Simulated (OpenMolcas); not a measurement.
Run report: Cu³⁺, multiconfigurational calculation

- system: Cu³⁺, among 4 point charges of −1.5 e at 2 Å, tetrahedron (Td), whose field is part of the energies.
- method: state-averaged SS-CASPT2, IPEA shift 0.25, imaginary shift 0.1 hartree, closed shells 3s 3p correlated, active space 8 electrons in the shell 3d, basis ANO-RCC-VDZP, DKH2 scalar Hamiltonian, spin-orbit coupling by RASSI with atomic mean-field integrals (OpenMolcas)

## Summary

- outcome: converged; degenerate states are split by up to 473 cm⁻¹
- energy of the lowest spin-free term: −1656.09539 hartree
- energy of the lowest spin-orbit level: −1656.10201 hartree
- CASPT2 correlation energy: −0.4165 hartree
- largest spread among components of a term: 472.8 cm⁻¹
- lowest reference weight: 0.943
- hardware: 1 thread of Intel Xeon (Sapphire Rapids), 192 GiB of memory available, shared host
- wall time: 2.6 s

## Remarks

The components of ¹T1, which symmetry makes degenerate, are split by 473 cm⁻¹ in CASPT2, and those of 3 more by over 50 cm⁻¹. This is an artefact; the levels of such states rest on averages and are uncertain by about as much. To bear in mind: point charges lack covalency, field too small at true ligand charges.

## The input
```
&GATEWAY
Coord
1

Cu 0.0 0.0 0.0
Basis=ANO-RCC-VDZP
Group=NoSym
NoMove
AngMom=0.0 0.0 0.0
AMFI
XField
4 Angstrom 0
1.154701 1.154701 1.154701 -1.500000
1.154701 -1.154701 -1.154701 -1.500000
-1.154701 1.154701 -1.154701 -1.500000
-1.154701 -1.154701 1.154701 -1.500000
&SEWARD
&RASSCF
FileOrb=start.orb
Symmetry=1
Spin=3
nActEl=8 0 0
Inactive=9
Ras2=5
CIRoot=10 10 1
SDav=10
CIMx=300
Iter=120 100
PrWF=0.3
OrbListing=Nothing
MaxOrb=0
>>> COPY $Project.JobIph JOB001
&RASSCF
FileOrb=start.orb
Symmetry=1
Spin=1
nActEl=8 0 0
Inactive=9
Ras2=5
CIRoot=15 15 1
SDav=15
CIMx=300
Iter=120 100
PrWF=0.3
OrbListing=Nothing
MaxOrb=0
>>> COPY $Project.JobIph JOB002
&RASSI
NrOfJobIphs=2 10 15
1 2 3 4 5 6 7 8 9 10
1 2 3 4 5 6 7 8 9 10 11 12 13 14 15
IphNames
JOB001
JOB002
EJob
SpinOrbit
DIPRint=1.0
SOCoupling=1000.0
Subsets=2
Property=9
'ANGMOM' 1 'ANGMOM' 2 'ANGMOM' 3 'MLTPL  1' 1 'MLTPL  1' 2 'MLTPL  1' 3
'AMFI' 1 'AMFI' 2 'AMFI' 3
SOProperty=3
'ANGMOM' 1 'ANGMOM' 2 'ANGMOM' 3
>>> COPY JOB001 $Project.JobIph
&CASPT2
Multistate=10 1 2 3 4 5 6 7 8 9 10
NoMult
Frozen=5
IPEA=0.25
Imaginary=0.1
MaxIter=60
WThr=0.0 0.3 0.05
PrWF=0.5
NoMix
>>> COPY JOB002 $Project.JobIph
&CASPT2
Multistate=15 1 2 3 4 5 6 7 8 9 10 11 12 13 14 15
NoMult
Frozen=5
IPEA=0.25
Imaginary=0.1
MaxIter=60
WThr=0.0 0.3 0.05
PrWF=0.5
NoMix
```

The file start.orb holds starting orbitals from an earlier step. A driver script formed the levels outside the program, from RASSI's spin-orbit matrix and the CASPT2 energies (for multi-state variants, the effective Hamiltonian), averaged over the components of each term or state. The log and the time are those of the CASPT2 step.

Command:
```bash
OMP_NUM_THREADS=1 MOLCAS_MEM=1689 MOLCAS_PROJECT=a pymolcas a.inp > a.log  # once for each step of the input, in one work folder
```

## Output (extracts)
```
--- CASPT2 ---
Orbital specifications:
      -----------------------

      Symmetry species                           1
                                                 a
      Frozen orbitals                            5
      Inactive orbitals                          4
      Active orbitals                            5
      Secondary orbitals                        20
      Deleted orbitals                           0
      Number of basis functions                 34
Type of calculation                        SS-CASPT2
      Fock operator                              state-specific
      IPEA shift                                 0.25
      Real shift                                 0.00
      Imaginary shift                            0.10
      The input orbitals will be transformed to quasi-canonical
Reference energy:       -1655.6788537836
      E2 (Non-variational):      -0.4162394298
      Shift correction:          -0.0000779063
      E2 (Variational):          -0.4163173361
      Total energy:           -1656.0951711197
      Residual norm:              0.0000000949
      Reference weight:           0.95023
      Contributions to the CASPT2 correlation energy
      Active & Virtual Only:         -0.2017211788
      One Inactive Excited:          -0.1653956111
      Two Inactive Excited:          -0.0491226399
Reference energy:       -1655.6788537836
      E2 (Non-variational):      -0.4171162306
      Shift correction:          -0.0000786611
      E2 (Variational):          -0.4171948917
      Total energy:           -1656.0960486753
      Residual norm:              0.0000000946
      Reference weight:           0.94997
      Contributions to the CASPT2 correlation energy
      Active & Virtual Only:         -0.2022792373
      One Inactive Excited:          -0.1656771033
      Two Inactive Excited:          -0.0491598899
::    CASPT2 Root  1     Total energy:  -1656.09517112
::    CASPT2 Root  2     Total energy:  -1656.09604868
::    CASPT2 Root  3     Total energy:  -1656.09493937
::    CASPT2 Root  4     Total energy:  -1656.09483281
::    CASPT2 Root  5     Total energy:  -1656.09391783
::    CASPT2 Root  6     Total energy:  -1656.09307222
::    CASPT2 Root  7     Total energy:  -1656.08557087
::    CASPT2 Root  8     Total energy:  -1656.00559783
::    CASPT2 Root  9     Total energy:  -1656.00556075
::    CASPT2 Root 10     Total energy:  -1656.00549422
--- CASPT2 ---
Orbital specifications:
      -----------------------

      Symmetry species                           1
                                                 a
      Frozen orbitals                            5
      Inactive orbitals                          4
      Active orbitals                            5
      Secondary orbitals                        20
      Deleted orbitals                           0
      Number of basis functions                 34
Type of calculation                        SS-CASPT2
      Fock operator                              state-specific
      IPEA shift                                 0.25
      Real shift                                 0.00
      Imaginary shift                            0.10
      The input orbitals will be transformed to quasi-canonical
Reference energy:       -1655.5945354890
      E2 (Non-variational):      -0.4326092674
      Shift correction:          -0.0000836782
      E2 (Variational):          -0.4326929456
      Total energy:           -1656.0272284346
      Residual norm:              0.0000000393
      Reference weight:           0.94732
      Contributions to the CASPT2 correlation energy
      Active & Virtual Only:         -0.2077637626
      One Inactive Excited:          -0.1674422109
      Two Inactive Excited:          -0.0574032939
Reference energy:       -1655.5945354890
      E2 (Non-variational):      -0.4324606177
      Shift correction:          -0.0000835701
      E2 (Variational):          -0.4325441878
      Total energy:           -1656.0270796768
      Residual norm:              0.0000000412
      Reference weight:           0.94736
      Contributions to the CASPT2 correlation energy
      Active & Virtual Only:         -0.2077055281
      One Inactive Excited:          -0.1673762434
      Two Inactive Excited:          -0.0573788463
::    CASPT2 Root  1     Total energy:  -1656.02722843
::    CASPT2 Root  2     Total energy:  -1656.02707968
::    CASPT2 Root  3     Total energy:  -1656.02711323
::    CASPT2 Root  4     Total energy:  -1656.02506681
::    CASPT2 Root  5     Total energy:  -1656.02502624
::    CASPT2 Root  6     Total energy:  -1655.97528795
::    CASPT2 Root  7     Total energy:  -1655.97559637
::    CASPT2 Root  8     Total energy:  -1655.97549019
::    CASPT2 Root  9     Total energy:  -1655.97388237
::    CASPT2 Root 10     Total energy:  -1655.97386451
::    CASPT2 Root 11     Total energy:  -1655.97237617
::    CASPT2 Root 12     Total energy:  -1655.97322179
::    CASPT2 Root 13     Total energy:  -1655.97106764
::    CASPT2 Root 14     Total energy:  -1655.97325942
::    CASPT2 Root 15     Total energy:  -1655.81723034
```

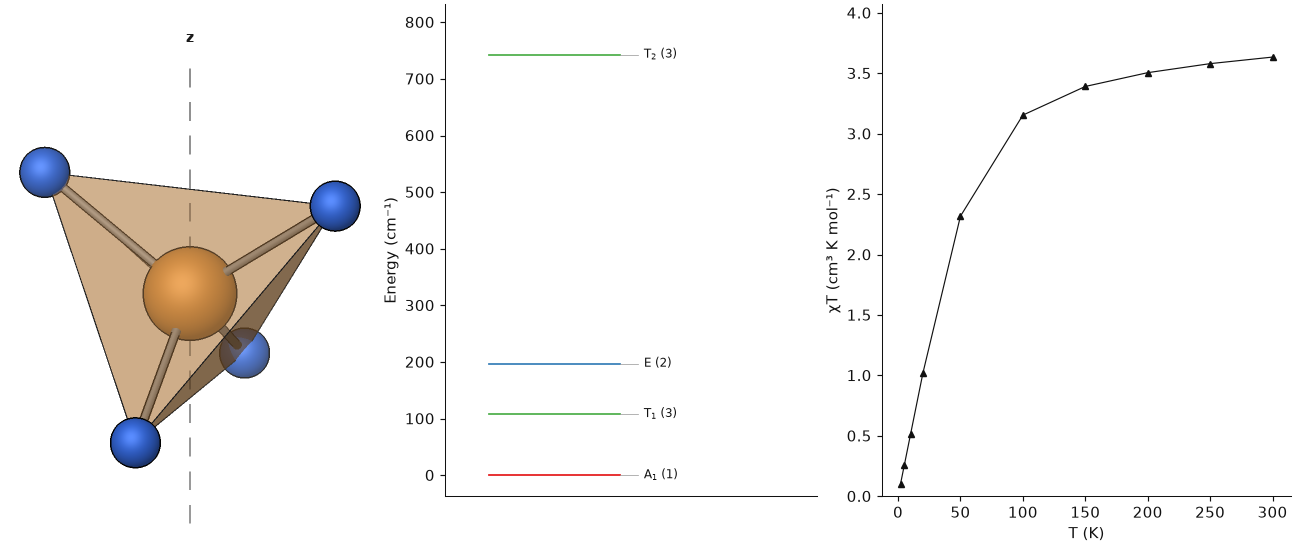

**Figure 1.** Cu³⁺ (3d⁸) among 4 point charges of −1.5 e at 2 Å, arranged as: tetrahedron (Td), with its levels and susceptibility. Labels give the representation in O, Td, D4 or D3 as the site allows (double group for half-integer spin) where it could be assigned and, in brackets, the degeneracy; spin-free states, where drawn, share the zero of the spin-orbit levels. Powder susceptibility by Van Vleck's formula. The ground level is A₁, non-degenerate, 100 % from states of spin multiplicity 3. The next level lies at 108 cm⁻¹ (T₁). χT is 0.102 cm³ K mol⁻¹ at 2 K and 3.63 at 300 K, an effective moment of 5.39 μB.
